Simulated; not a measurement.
```
Hf Si
1.0
     0.00000    3.75606   -5.20200
     0.00000    3.75606    5.20200
     6.82654    0.00000    0.00000
Hf Si
8 8
Direct
  0.06194 0.18806 0.17552
  0.56194 0.68806 0.17552
  0.06194 0.68806 0.32448
  0.56194 0.18806 0.32448
  0.93806 0.31194 0.67552
  0.43806 0.81194 0.67552
  0.93806 0.81194 0.82448
  0.43806 0.31194 0.82448
  0.80479 0.44521 0.04310
  0.30479 0.94521 0.04310
  0.30479 0.44521 0.45690
  0.80479 0.94521 0.45690
  0.69521 0.55479 0.54310
  0.19521 0.05479 0.54310
  0.19521 0.55479 0.95690
  0.69521 0.05479 0.95690
```

Space group Pnma.

All numbers below come from DFT PBEsol, scalar-relativistic, plane waves, PAW.

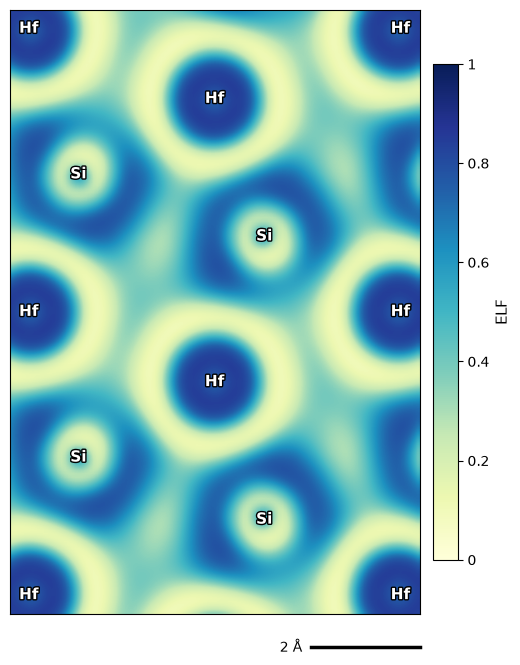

HfSi. Electron localisation function on the (110) plane of the calculation cell.

**Describe what can be read from this map.**

Atoms in the plane: Hf and Si. Hf–Si (2.68 Å): the ELF peaks at about 0.70 in the valence shell of Si, 0.9 Å from its nucleus, and is about 0.25 at the midpoint. Hf–Si (2.82 Å): the ELF peaks at about 0.65 in the valence shell of Si, 1.0 Å from its nucleus, and is about 0.30 at the midpoint. Hf–Si (2.87 Å): the ELF peaks at about 0.65 in the valence shell of Si, 1.0 Å from its nucleus, and is about 0.30 at the midpoint. The features right at Hf lie inside the PAW spheres, where the map follows smoothed inner orbitals and isn't to be read closely.

**Does the calculation give a band gap?**

It is gapless in this calculation (a metal or semimetal).

Cost: the PBEsol cell relaxation behind this (16 atoms in its input) took 6.2 min of wall time on 2 threads of Intel Xeon at 2.5 GHz (Skylake/Cascade Lake), with a peak memory of 1.7 GiB. The command was `dft run input.yaml --threads 2 --pin off --max-ram 5120MiB --backend cpu --events-out ev --progress --plain --runs-dir out`. The host was shared, and the program was a development build.
